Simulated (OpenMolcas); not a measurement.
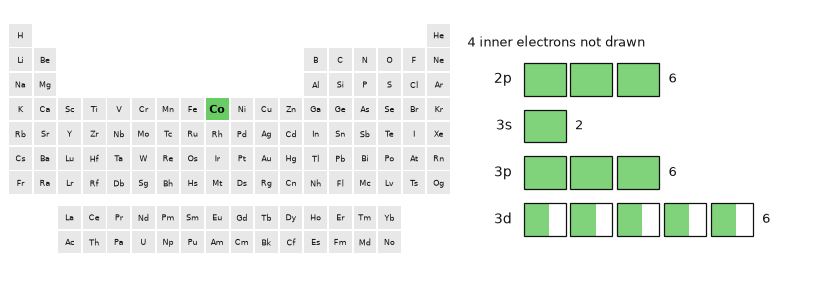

*Left, the place of cobalt in the periodic table; right, the outer shells of the leading configuration of the lowest level: a box for each of the 2l + 1 orbitals, shaded by the share of the shell that is filled, with the electron count at the right.*

Multiconfigurational calculation: Co³⁺ (part 1 of 2)

System: Co³⁺, among 4 point charges of −1.2 e at 1.95 Å, square (D4h), whose field is part of the energies.
Method: state-averaged CASSCF, active space 6 electrons in the shell 3d, basis ANO-RCC-VTZP, DKH2 scalar Hamiltonian, spin-orbit coupling by RASSI with atomic mean-field integrals (OpenMolcas).

**Input**
```
&GATEWAY
Coord
1

Co 0.0 0.0 0.0
Basis=ANO-RCC-VTZP
Group=XYZ
NoMove
AngMom=0.0 0.0 0.0
AMFI
XField
2 Angstrom 0
1.950000 0.000000 0.000000 -1.200000
0.000000 1.950000 0.000000 -1.200000
&SEWARD
&RASSCF
FileOrb=start.orb
Symmetry=1
Spin=5
nActEl=6 0 0
Inactive=3 6
Ras2=5 0
CIRoot=5 5 1
SDav=5
CIMx=300
Iter=120 100
PrWF=0.3
OrbListing=Nothing
MaxOrb=0
>>> COPY $Project.JobIph JOB001
&RASSCF
FileOrb=start.orb
Symmetry=1
Spin=3
nActEl=6 0 0
Inactive=3 6
Ras2=5 0
CIRoot=45 45 1
SDav=45
CIMx=300
Iter=120 100
PrWF=0.3
OrbListing=Nothing
MaxOrb=0
>>> COPY $Project.JobIph JOB002
&RASSCF
FileOrb=start.orb
Symmetry=1
Spin=1
nActEl=6 0 0
Inactive=3 6
Ras2=5 0
CIRoot=50 50 1
SDav=50
CIMx=300
Iter=120 100
PrWF=0.3
OrbListing=Nothing
MaxOrb=0
>>> COPY $Project.JobIph JOB003
&RASSI
NrOfJobIphs=3 5 45 50
1 2 3 4 5
1 2 3 4 5 6 7 8 9 10 11 12 13 14 15 16 17 18 19 20 21 22 23 24 25 26 27
28 29 30 31 32 33 34 35 36 37 38 39 40 41 42 43 44 45
1 2 3 4 5 6 7 8 9 10 11 12 13 14 15 16 17 18 19 20 21 22 23 24 25 26 27
28 29 30 31 32 33 34 35 36 37 38 39 40 41 42 43 44 45 46 47 48 49 50
IphNames
JOB001
JOB002
JOB003
EJob
SpinOrbit
DIPRint=1.0
SOCoupling=1000.0
Subsets=2
Property=9
'ANGMOM' 1 'ANGMOM' 2 'ANGMOM' 3 'MLTPL  1' 1 'MLTPL  1' 2 'MLTPL  1' 3
'AMFI' 1 'AMFI' 2 'AMFI' 3
SOProperty=3
'ANGMOM' 1 'ANGMOM' 2 'ANGMOM' 3
```

The file start.orb holds starting orbitals from an earlier step. A driver script formed the levels outside the program, from RASSI's spin-orbit matrix and the active-space energies, averaged over the components of each term or state.

Launched with:
```bash
OMP_NUM_THREADS=1 MOLCAS_MEM=1689 MOLCAS_PROJECT=a pymolcas a.inp > a.log  # once for each step of the input, in one work folder
```

**Log (extracts)**
```
--- SEWARD ---
Basis set label: CO.ANO-RCC...6S5P3D2F1G.

      Electronic valence basis set:
      ------------------
      Associated Effective Charge  27.000000 au
      Associated Actual Charge     27.000000 au
      Nuclear Model: Point charge

      Shell  nPrim  nBasis  Cartesian Spherical Contaminant
         s      21       6        X
         p      15       5        X
         d      10       3                 X
         f       6       2                 X
         g       4       1                 X
                  Relativistic Douglas-Kroll-Hess integrals:
                    - DKH order of Hamiltonian: 2
                    - DKH order of Properties : 0
                  Atomic mean-field integrals
--- RASSCF ---
Wave function specifications:
      -----------------------------

      Number of closed shell electrons          18
      Number of electrons in active shells       6
      Max number of holes in RAS1 space          0
      Max nr of electrons in RAS3 space          0
      Number of inactive orbitals                9
      Number of active orbitals                  5
      Number of secondary orbitals              45
      Spin quantum number                      2.0
      State symmetry                             1
Orbital specifications:
      -----------------------

      Symmetry species                           1   2
                                                ag  au
      Frozen orbitals                            0   0
      Inactive orbitals                          3   6
      Active orbitals                            5   0
      RAS1 orbitals                              0   0
      RAS2 orbitals                              5   0
      RAS3 orbitals                              0   0
      Secondary orbitals                        22  23
      Deleted orbitals                           0   0
      Number of basis functions                 30  29
      Number of CSFs                             5
      Number of root(s) required                 5
      Iter CI   SX   CI       RASSCF       Energy    max ROT     max BLB   max BLB  Level Ln srch  Step   QN
          iter iter root      energy       change     param      element    value   shift minimum  type update
 Nr of preliminary CI iterations:   1
      Total energies have been shifted. Add                -1000.00 au
        1   1    9    0  -393.41728856    0.00E+00   1.77E-01*   8  16 1  5.26E-01*  0.00   0.00    SX    NO
        2   1   10    0  -393.69442390   -2.77E-01* -7.28E-02    6  12 2  3.64E-01*  0.00   0.00    SX    NO
        3   1   10    0  -393.72877788   -3.44E-02*  5.63E-02    5  11 2 -1.81E-01*  0.00   0.00    SX    NO
        4   1   10    0  -393.74475061   -1.60E-02* -3.99E-02    6  12 2  1.36E-01*  0.00   0.00    SX    NO
        5   1    9    0  -393.75087879   -6.13E-03* -1.57E-02    4  10 2 -9.53E-02*  0.00   0.58    LS   YES
        6   1    8    0  -393.75840814   -7.53E-03* -1.92E-03    7  15 1  5.39E-03*  0.00   1.08    QN   YES
        7   1    7    0  -393.75845660   -4.85E-05*  2.80E-04    6  12 2  6.02E-04*  0.00   0.98    QN   YES
        8   1    6    0  -393.75845694   -3.40E-07* -5.64E-05    5  11 2  1.11E-04*  0.00   0.87    QN   YES
        9   1    4    0  -393.75845696   -1.96E-08*  6.67E-06    6  10 1 -4.83E-06   0.00   1.00    QN   YES
       10   1    3    0  -393.75845696   -7.37E-11  -2.37E-06    6  10 1  2.45E-06   0.00   0.78    QN   YES
      Convergence after 10 iterations
       11   1    3    0  -393.75845696   -8.19E-12  -2.37E-06    6  11 1 -3.23E-07   0.00   0.78    QN   YES
      Natural orbitals and occupation numbers for root  1
      sym 1:   1.000000   1.000000   2.000000   1.000000   1.000000
      Natural orbitals and occupation numbers for root  2
      sym 1:   1.000000   1.000000   1.000000   2.000000   1.000000
      Natural orbitals and occupation numbers for root  3
      sym 1:   1.000000   2.000000   1.000000   1.000000   1.000000
::    RASSCF root number  1 Total energy:  -1393.77410617
::    RASSCF root number  2 Total energy:  -1393.76820423
::    RASSCF root number  3 Total energy:  -1393.76820423
::    RASSCF root number  4 Total energy:  -1393.74633766
::    RASSCF root number  5 Total energy:  -1393.73543250
--- RASSCF ---
Wave function specifications:
      -----------------------------

      Number of closed shell electrons          18
      Number of electrons in active shells       6
      Max number of holes in RAS1 space          0
      Max nr of electrons in RAS3 space          0
      Number of inactive orbitals                9
      Number of active orbitals                  5
      Number of secondary orbitals              45
      Spin quantum number                      1.0
      State symmetry                             1
Orbital specifications:
      -----------------------

      Symmetry species                           1   2
                                                ag  au
      Frozen orbitals                            0   0
      Inactive orbitals                          3   6
      Active orbitals                            5   0
      RAS1 orbitals                              0   0
      RAS2 orbitals                              5   0
      RAS3 orbitals                              0   0
      Secondary orbitals                        22  23
      Deleted orbitals                           0   0
      Number of basis functions                 30  29
      Number of CSFs                            45
      Number of root(s) required                45
      Iter CI   SX   CI       RASSCF       Energy    max ROT     max BLB   max BLB  Level Ln srch  Step   QN
          iter iter root      energy       change     param      element    value   shift minimum  type update
 Nr of preliminary CI iterations:   1
      Total energies have been shifted. Add                -1000.00 au
        1   1    8    0  -393.57943708    0.00E+00   9.93E-03    8  16 1 -2.21E-02*  0.00   0.00    SX    NO
        2   1    8    0  -393.57998239   -5.45E-04* -5.33E-03    5  10 2 -2.17E-02*  0.00   0.00    SX    NO
        3   1    8    0  -393.58011173   -1.29E-04* -4.23E-03    4  12 2  1.31E-02*  0.00   0.00    SX    NO
        4   1    8    0  -393.58017844   -6.67E-05*  3.12E-03    4  12 2 -1.02E-02*  0.00   0.00    SX    NO
        5   1    8    0  -393.58021606   -3.76E-05* -1.32E-03    4  12 2  7.57E-03*  0.00   0.57    LS   YES
        6   1    5    0  -393.58026273   -4.67E-05*  1.05E-05    4  12 1 -3.73E-05   0.00   1.01    QN   YES
        7   1    4    0  -393.58026273   -2.45E-09  -7.82E-07    4  12 2 -4.13E-06   0.00   1.03    QN   YES
      Convergence after  7 iterations
        8   1    4    0  -393.58026273   -1.82E-11  -7.82E-07    4  12 2 -7.09E-07   0.00   1.03    QN   YES
      Natural orbitals and occupation numbers for root  1
      sym 1:   1.486850   1.124004   1.229001   1.694308   0.465837
      Natural orbitals and occupation numbers for root  2
      sym 1:   1.486850   1.124004   1.694308   1.229001   0.465837
      Natural orbitals and occupation numbers for root  3
      sym 1:   1.683049   1.886778   1.000147   1.000147   0.429878
::    RASSCF root number  1 Total energy:  -1393.65300022
::    RASSCF root number  2 Total energy:  -1393.65300022
::    RASSCF root number  3 Total energy:  -1393.65293738
::    RASSCF root number  4 Total energy:  -1393.64987438
::    RASSCF root number  5 Total energy:  -1393.64987438
::    RASSCF root number  6 Total energy:  -1393.64972906
::    RASSCF root number  7 Total energy:  -1393.64901724
::    RASSCF root number  8 Total energy:  -1393.64462199
::    RASSCF root number  9 Total energy:  -1393.64341587
::    RASSCF root number 10 Total energy:  -1393.64341587
::    RASSCF root number 11 Total energy:  -1393.64296184
::    RASSCF root number 12 Total energy:  -1393.63521395
::    RASSCF root number 13 Total energy:  -1393.63521395
::    RASSCF root number 14 Total energy:  -1393.63414301
::    RASSCF root number 15 Total energy:  -1393.63160524
::    RASSCF root number 16 Total energy:  -1393.63053761
::    RASSCF root number 17 Total energy:  -1393.62713559
::    RASSCF root number 18 Total energy:  -1393.62713559
::    RASSCF root number 19 Total energy:  -1393.62259839
::    RASSCF root number 20 Total energy:  -1393.62259839
::    RASSCF root number 21 Total energy:  -1393.62045688
::    RASSCF root number 22 Total energy:  -1393.61757140
::    RASSCF root number 23 Total energy:  -1393.61215995
::    RASSCF root number 24 Total energy:  -1393.61215995
::    RASSCF root number 25 Total energy:  -1393.61060416
::    RASSCF root number 26 Total energy:  -1393.60413651
::    RASSCF root number 27 Total energy:  -1393.60413651
::    RASSCF root number 28 Total energy:  -1393.60340481
::    RASSCF root number 29 Total energy:  -1393.60301606
::    RASSCF root number 30 Total energy:  -1393.60202665
--- RASSCF ---
Wave function specifications:
      -----------------------------

      Number of closed shell electrons          18
      Number of electrons in active shells       6
      Max number of holes in RAS1 space          0
      Max nr of electrons in RAS3 space          0
      Number of inactive orbitals                9
      Number of active orbitals                  5
      Number of secondary orbitals              45
      Spin quantum number                      0.0
      State symmetry                             1
Orbital specifications:
      -----------------------

      Symmetry species                           1   2
                                                ag  au
      Frozen orbitals                            0   0
      Inactive orbitals                          3   6
      Active orbitals                            5   0
      RAS1 orbitals                              0   0
      RAS2 orbitals                              5   0
      RAS3 orbitals                              0   0
      Secondary orbitals                        22  23
      Deleted orbitals                           0   0
      Number of basis functions                 30  29
      Number of CSFs                            50
      Number of root(s) required                50
      Iter CI   SX   CI       RASSCF       Energy    max ROT     max BLB   max BLB  Level Ln srch  Step   QN
          iter iter root      energy       change     param      element    value   shift minimum  type update
 Nr of preliminary CI iterations:   1
      Total energies have been shifted. Add                -1000.00 au
        1   1    8    0  -393.49157695    0.00E+00   4.93E-03    4  12 1 -1.09E-02*  0.00   0.00    SX    NO
        2   1    8    0  -393.49171153   -1.35E-04*  2.51E-03    6  11 2 -1.08E-02*  0.00   0.00    SX    NO
        3   1    8    0  -393.49174330   -3.18E-05*  2.02E-03    4  12 2  6.60E-03*  0.00   0.00    SX    NO
        4   1    8    0  -393.49176003   -1.67E-05*  1.49E-03    4  12 2 -5.16E-03*  0.00   0.00    SX    NO
        5   1    8    0  -393.49176946   -9.43E-06*  6.36E-04    4  12 2  3.83E-03*  0.00   0.57    LS   YES
        6   1    5    0  -393.49178146   -1.20E-05*  3.71E-06    4  12 1 -1.20E-05   0.00   1.00    QN   YES
        7   1    4    0  -393.49178146   -3.23E-10  -3.93E-07    5  10 2 -2.48E-06   0.00   1.09    QN   YES
      Convergence after  7 iterations
        8   1    4    0  -393.49178146   -3.64E-12  -3.93E-07    4  12 2 -1.69E-07   0.00   1.09    QN   YES
      Natural orbitals and occupation numbers for root  1
      sym 1:   1.273045   1.985491   0.736769   1.002347   1.002347
      Natural orbitals and occupation numbers for root  2
      sym 1:   1.205078   1.991664   1.000476   1.000476   0.802306
      Natural orbitals and occupation numbers for root  3
      sym 1:   0.548769   1.004654   1.670127   1.460143   1.316306
::    RASSCF root number  1 Total energy:  -1393.60092108
::    RASSCF root number  2 Total energy:  -1393.60071091
::    RASSCF root number  3 Total energy:  -1393.59600024
::    RASSCF root number  4 Total energy:  -1393.59600024
::    RASSCF root number  5 Total energy:  -1393.59360098
::    RASSCF root number  6 Total energy:  -1393.58891010
::    RASSCF root number  7 Total energy:  -1393.58783684
::    RASSCF root number  8 Total energy:  -1393.58783684
::    RASSCF root number  9 Total energy:  -1393.58678233
::    RASSCF root number 10 Total energy:  -1393.58583063
::    RASSCF root number 11 Total energy:  -1393.58506048
::    RASSCF root number 12 Total energy:  -1393.58506048
::    RASSCF root number 13 Total energy:  -1393.58442949
::    RASSCF root number 14 Total energy:  -1393.57220698
::    RASSCF root number 15 Total energy:  -1393.57142595
::    RASSCF root number 16 Total energy:  -1393.57142595
::    RASSCF root number 17 Total energy:  -1393.57046232
::    RASSCF root number 18 Total energy:  -1393.56992937
::    RASSCF root number 19 Total energy:  -1393.56992937
::    RASSCF root number 20 Total energy:  -1393.56984265
::    RASSCF root number 21 Total energy:  -1393.56949374
::    RASSCF root number 22 Total energy:  -1393.56865948
::    RASSCF root number 23 Total energy:  -1393.55110445
::    RASSCF root number 24 Total energy:  -1393.54921561
::    RASSCF root number 25 Total energy:  -1393.53944320
::    RASSCF root number 26 Total energy:  -1393.52715667
::    RASSCF root number 27 Total energy:  -1393.52715667
::    RASSCF root number 28 Total energy:  -1393.51555900
::    RASSCF root number 29 Total energy:  -1393.51555900
::    RASSCF root number 30 Total energy:  -1393.51083163
```

(Continued in part 2.) Outcome of the run: converged.

Time and hardware: the OpenMolcas run behind this needed 33 s (wall time) on one thread of Intel Xeon Platinum 8488C (Sapphire Rapids). The host was shared with other jobs, which can slow a run.
